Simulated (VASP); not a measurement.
**CaF2 (Fluorite): F into a neighbouring F vacancy**

How hard is this move in CaF2 (Fluorite): F into a neighbouring F vacancy? Both ends are relaxed first, then a band of images between them. The start is a cell from a database of measured crystal structures.

Program: VASP 6.6.1. Level of theory: PBEsol; plane waves and PAW (Ca_pv, F). Results are calculated unless marked as measured.

**1. The host crystal**

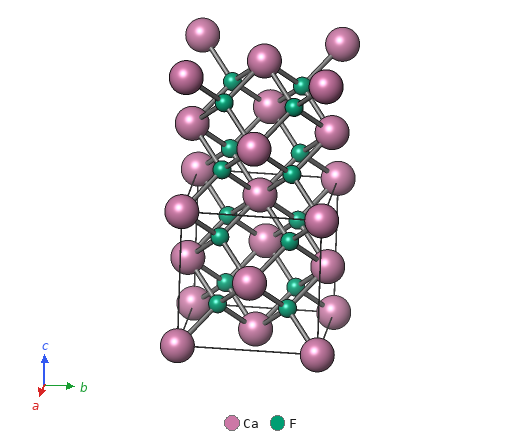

The cell as given, slightly off an axis (calcium pink, fluorine teal). 1×1×2 cells are drawn. This picture shows the conventional cell, with its axes. Some periodic images of atoms are drawn too.

**2. Relax the host**

First cell and atoms are relaxed at a raised cutoff, so that later runs start from this functional's own cell.

INCAR

```
SYSTEM = CaF2
PREC = Accurate
ENCUT = 520
EDIFF = 1E-06
NELM = 120
ISMEAR = 0
SIGMA = 0.1
LREAL = .FALSE.
ALGO = Normal
GGA = PS
NBANDS = 17
LORBIT = 11
LWAVE = .FALSE.
LCHARG = .FALSE.
KPAR = 6
IBRION = 2
NSW = 40
ISIF = 3
EDIFFG = -0.02
POTIM = 0.4
```

POSCAR

```
CaF2
1.0
    0.0000000000      2.7310000000      2.7310000000
    2.7310000000      0.0000000000      2.7310000000
    2.7310000000      2.7310000000      0.0000000000
Ca F
1 2
Direct
    0.0000000000      0.0000000000      0.0000000000
    0.7500000000      0.7500000000      0.7500000000
    0.2500000000      0.2500000000      0.2500000000
```

KPOINTS

```
Automatic mesh
0
Gamma
6 6 6
0 0 0
```

Potentials, in the order of the species: Ca_pv and F (PBE family, release 64).

Command:

```
$ mpirun -np 6 vasp_std
```

The log of the run:

```text
[banner, memory and clock lines left out]
running    6 mpi-ranks, on    1 nodes
 distrk:  each k-point on    1 cores,    6 groups
 distr:  one band on    1 cores,    1 groups

 POSCAR found type information on POSCAR CaF
 POSCAR found :  2 types and       3 ions
|                                                                             |
|           W    W    AA    RRRRR   N    N  II  N    N   GGGG   !!!           |
|           W    W   A  A   R    R  NN   N  II  NN   N  G    G  !!!           |
|           W    W  A    A  R    R  N N  N  II  N N  N  G       !!!           |
|           W WW W  AAAAAA  RRRRR   N  N N  II  N  N N  G  GGG   !            |
|           WW  WW  A    A  R   R   N   NN  II  N   NN  G    G                |
|           W    W  A    A  R    R  N    N  II  N    N   GGGG   !!!           |
|                                                                             |
|     For optimal performance we recommend to set                             |
|       NCORE = 2 up to number-of-cores-per-socket                            |
|     NCORE specifies how many cores store one orbital (NPAR=cpu/NCORE).      |
|     This setting can greatly improve the performance of VASP for DFT.       |
|     The default, NCORE=1 might be grossly inefficient on modern             |
|     multi-core architectures or massively parallel machines. Do your        |
|     Unfortunately you need to use the default for GW and RPA                |
|     calculations (for HF NCORE is supported but not extensively tested      |
|     yet).                                                                   |
|                                                                             |

|                                                                             |
|               ----> ADVICE to this user running VASP <----                  |
|                                                                             |
|     You enforced a specific xc type in the INCAR file but a different       |
|     [... a line on the potential file left out ...]
|     I HOPE YOU KNOW WHAT YOU ARE DOING!                                     |
|                                                                             |

 LDA part: xc-table for (Slater+PW92), standard interpolation
 POSCAR, INCAR and KPOINTS ok, starting setup
 FFT: planning ... GRIDC
 FFT: planning ... GRID_SOFT
 FFT: planning ... GRID
 WAVECAR not read
 entering main loop
       N       E                     dE             d eps       ncg     rms          rms(c)
DAV:   1     0.250471465319E+03    0.25047E+03   -0.97520E+03   576   0.198E+03
DAV:   2     0.161285927122E+02   -0.23434E+03   -0.22273E+03   689   0.386E+02
DAV:   3    -0.177674851729E+02   -0.33896E+02   -0.30416E+02   651   0.144E+02
DAV:   4    -0.189387532667E+02   -0.11713E+01   -0.11705E+01   692   0.279E+01
DAV:   5    -0.189638575987E+02   -0.25104E-01   -0.25102E-01   808   0.386E+00    0.634E+00
DAV:   6    -0.179078342194E+02    0.10560E+01   -0.48280E+00   845   0.231E+01    0.248E+00
DAV:   7    -0.179082022250E+02   -0.36801E-03   -0.92682E-02   594   0.310E+00    0.146E+00
DAV:   8    -0.179283788766E+02   -0.20177E-01   -0.36051E-02   670   0.231E+00    0.270E-01
DAV:   9    -0.179290155687E+02   -0.63669E-03   -0.42788E-03   794   0.648E-01    0.102E-01
DAV:  10    -0.179302223599E+02   -0.12068E-02   -0.15018E-03   551   0.400E-01    0.193E-02
DAV:  11    -0.179302291278E+02   -0.67679E-05   -0.44008E-05   734   0.734E-02    0.127E-02
DAV:  12    -0.179302354561E+02   -0.63283E-05   -0.14063E-05   568   0.364E-02    0.178E-03
DAV:  13    -0.179302357291E+02   -0.27302E-06   -0.89761E-07   617   0.134E-02
   1 F= -.17930236E+02 E0= -.17930236E+02  d E =-.179302E+02
 curvature:   0.00 expect dE= 0.000E+00 dE for cont linesearch  0.000E+00
 trial: gam= 0.00000 g(F)=  0.948E-47 g(S)=  0.121E-01 ort = 0.000E+00 (trialstep = 0.100E+01)
 search vector abs. value=  0.121E-01
 bond charge predicted
       N       E                     dE             d eps       ncg     rms          rms(c)
DAV:   1    -0.180290694618E+02   -0.98834E-01   -0.18909E+00   673   0.161E+01    0.241E+00
DAV:   2    -0.179439849268E+02    0.85085E-01   -0.42684E-01   802   0.622E+00    0.459E-01
DAV:   3    -0.179393296309E+02    0.46553E-02   -0.14387E-02   730   0.238E+00    0.247E-01
DAV:   4    -0.179374962063E+02    0.18334E-02   -0.27426E-03   643   0.147E+00    0.489E-02
DAV:   5    -0.179374783563E+02    0.17850E-04   -0.47508E-04   710   0.210E-01    0.143E-02
DAV:   6    -0.179374789406E+02   -0.58427E-06   -0.16883E-05   780   0.489E-02    0.911E-03
DAV:   7    -0.179374803574E+02   -0.14168E-05   -0.56003E-06   655   0.227E-02    0.204E-03
DAV:   8    -0.179374805745E+02   -0.21712E-06   -0.15703E-07   397   0.532E-03
   2 F= -.17937481E+02 E0= -.17937481E+02  d E =-.724485E-02
 trial-energy change:   -0.007245  1 .order   -0.007192   -0.012064   -0.002320
 step:   1.2289(harm=  1.2381)  dis= 0.00000  next Energy=   -17.937747 (dE=-0.751E-02)
 bond charge predicted
       N       E                     dE             d eps       ncg     rms          rms(c)
DAV:   1    -0.179425180877E+02   -0.50377E-02   -0.99543E-02   674   0.375E+00    0.549E-01
DAV:   2    -0.179380653440E+02    0.44527E-02   -0.22044E-02   801   0.140E+00    0.105E-01
DAV:   3    -0.179378184334E+02    0.24691E-03   -0.70748E-04   737   0.540E-01    0.565E-02
DAV:   4    -0.179377230644E+02    0.95369E-04   -0.14290E-04   648   0.334E-01    0.105E-02
DAV:   5    -0.179377233524E+02   -0.28798E-06   -0.23966E-05   701   0.468E-02    0.320E-03
DAV:   6    -0.179377237204E+02   -0.36802E-06   -0.74897E-07   495   0.112E-02
   3 F= -.17937724E+02 E0= -.17937724E+02  d E =-.748799E-02
 curvature:  -0.62 expect dE=-0.415E-05 dE for cont linesearch -0.415E-05
 trial: gam= 0.00000 g(F)=  0.476E-46 g(S)=  0.671E-05 ort =-0.285E-03 (trialstep = 0.105E+01)
 search vector abs. value=  0.671E-05
 reached required accuracy - stopping structural energy minimisation
```

Wall time 10 s (6 MPI ranks of AMD EPYC 9R14 (Zen 4), shared host); peak memory 0.92 GiB.

Lines that name or quote the potential files are left out of all logs, and their timing lines are given in words.

From OUTCAR (step 2):

```text
ion  position               nearest neighbor table
   1  0.000  0.000  0.000-   2 2.37   2 2.37   2 2.37   2 2.37   3 2.37   3 2.37   3 2.37   3 2.37

  LATTYP: Found a face centered cubic cell.
 ALAT       =     5.4620000000

 Subroutine GETGRP returns: Found 48 space group operations
 (whereof 48 operations were pure point group operations)

The static configuration has the point symmetry O_h .

 Found     16 irreducible k-points:

   k-points           NKPTS =     16   k-points in BZ     NKDIM =     16   number of bands    NBANDS=     17

   dimension x,y,z NGX =    30 NGY =   30 NGZ =   30
   dimension x,y,z NGXF=    60 NGYF=   60 NGZF=   60

   ENCUT  =  520.0 eV  38.22 Ry    6.18 a.u.   7.18  7.18  7.18*2*pi/ulx,y,z

   NELECT =      22.0000    total number of electrons

 k-points in reciprocal lattice and weights: Automatic mesh
   0.00000000  0.00000000  0.00000000       0.005
   0.16666667  0.00000000  0.00000000       0.037
   0.33333333  0.00000000  0.00000000       0.037
   0.50000000  0.00000000  0.00000000       0.019
   0.16666667  0.16666667  0.00000000       0.028
   0.33333333  0.16666667  0.00000000       0.111
   0.50000000  0.16666667  0.00000000       0.111
  -0.33333333  0.16666667  0.00000000       0.111
  -0.16666667  0.16666667  0.00000000       0.056
[...]
-0.33333333  0.33333333  0.16666667       0.111
  -0.33333333  0.50000000  0.16666667       0.056

 average (electrostatic) potential at core
       1 -46.2215       2 -76.4161       3 -76.4161

 E-fermi :  -0.1757

 k-point     1 :       0.0000    0.0000    0.0000
  band No.  band energies     occupation
    ...
      7      -2.9314      2.00000
      8      -2.9314      2.00000
      9      -0.9650      2.00000
     10      -0.9650      2.00000
     11      -0.9650      2.00000
     12       6.5370      0.00000
     13       8.5278      0.00000
     14       8.5278      0.00000
     15      10.7488      0.00000
     16      10.7488      0.00000
    ...

 k-point     2 :       0.1667    0.0000    0.0000
  band No.  band energies     occupation
    ...
      7      -2.8023      2.00000
      8      -2.6975      2.00000
      9      -1.2827      2.00000
     10      -1.0956      2.00000
     11      -1.0956      2.00000
     12       7.2262      0.00000
     13       8.5901      0.00000
     14       8.5901      0.00000
     15      10.4942      0.00000
     16      10.6740      0.00000
    ...

 k-point     3 :       0.3333    0.0000    0.0000
  band No.  band energies     occupation
    ...
      7      -2.5031      2.00000
      8      -2.2467      2.00000
      9      -1.8006      2.00000
     10      -1.3844      2.00000
     11      -1.3844      2.00000
     12       8.4682      0.00000
     13       8.7102      0.00000
     14       8.7102      0.00000
     15      10.2361      0.00000
     16      10.5252      0.00000
    ...

  Total        0.0131858      0.0131858      0.0131858      0.0000000      0.0000000     -0.0000000
  in kB        0.5325871      0.5325871      0.5325871      0.0000000      0.0000000     -0.0000000
  external PRESSURE =       0.5325871 kB  Pullay stress =       0.0000000 kB

  energy-cutoff  :      520.00
  volume of cell :       39.67
      direct lattice vectors                 reciprocal lattice vectors
    -0.000000000  2.706860506  2.706860506    -0.184715836  0.184715836  0.184715836
     2.706860506 -0.000000000  2.706860506     0.184715836 -0.184715836  0.184715836
     2.706860506  2.706860506  0.000000000     0.184715836  0.184715836 -0.184715836

 POSITION                                       TOTAL-FORCE (eV/Angst)
 -----------------------------------------------------------------------------------
      0.00000      0.00000      0.00000        -0.000000     -0.000000     -0.000000
      4.06029      4.06029      4.06029        -0.000000     -0.000000     -0.000000
      1.35343      1.35343      1.35343         0.000000      0.000000      0.000000
 -----------------------------------------------------------------------------------
    total drift:                                0.000000     -0.000000      0.000000

  FREE ENERGIE OF THE ION-ELECTRON SYSTEM (eV)
  ---------------------------------------------------
  free  energy   TOTEN  =       -17.9377237204 eV

  energy  without entropy=      -17.9377237204  energy(sigma->0) =      -17.93772372

 reached required accuracy - stopping structural energy minimisation

 total charge
# of ion       s       p       d       tot
------------------------------------------
    1        0.187   6.210   0.584   6.981
    2        1.730   4.380   0.000   6.110
    3        1.730   4.380   0.000   6.110
--------------------------------------------------
tot          3.647  14.970   0.584  19.201

[... 3 further parts left out ...]
```

The gap is read on the k-mesh alone, so it is an upper bound where the band edges lie off the mesh. The PAW data sets were made with PBE, which is usual practice but a small mismatch for other functionals. The run keeps the 48 symmetry operations of its start, so it cannot find a distortion of lower symmetry.

Step by step:

| step | energy less that of the first step (eV) | largest force (eV/Å) | pressure (GPa) | volume (Å³) |
| --- | --- | --- | --- | --- |
| 1 | 0.0000 | 0.0000 | -2.20 | 40.74 |
| 2 | -0.0072 | 0.0000 | -0.43 | 39.86 |
| 3 | -0.0075 | 0.0000 | 0.05 | 39.67 |

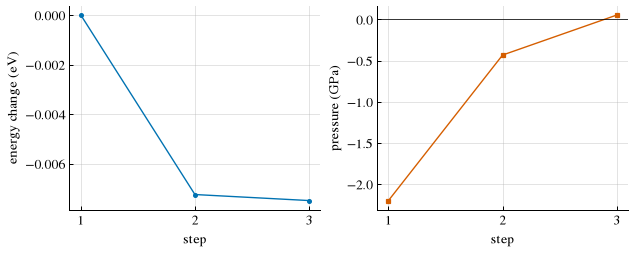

Energy and pressure along the relaxation.

| conventional cell, symmetrised | before | after | change |
| --- | --- | --- | --- |
| a (Å) | 5.462 | 5.414 | -0.9 % |
| b (Å) | 5.462 | 5.414 | -0.9 % |
| c (Å) | 5.462 | 5.414 | -0.9 % |
| volume (Å³/atom) | 13.58 | 13.22 | -2.6 % |

Final coordinates:

```
Ca F
1.0
     0.00000    2.70686    2.70686
     2.70686    0.00000    2.70686
     2.70686    2.70686    0.00000
Ca F
1 2
Direct
  0.00000 0.00000 0.00000
  0.75000 0.75000 0.75000
  0.25000 0.25000 0.25000
```

This step gave:

```
electronic cycles              : 27
electrons                      : 22
free energy (TOTEN)            : -17.94 eV
Fermi energy                   : -0.1757 eV
metallic                       : no
gap on the k-mesh              : 7.236 eV
least direct gap on the k-mesh : 7.502 eV
```

The run ended after 3 ionic steps, 0.007 eV below its first step, once forces and stress met EDIFFG = -0.02.

(Part 1 of 6 ends here.)

[Lines on the potential files, build, host, timing and source positions are cut from VASP's logs without a mark.]

[Logs are printed without paths, hosts, clocks, repeated set-up lines and the standing remarks that a program may print on its own settings, such as how far it seeks lower states.]

[Hosts, paths, dates, database ids (printed as entryN), source tags and the programs' standing remarks are cut or masked in the printed files.]

[Runs that stopped without an error message from VASP are left out.]
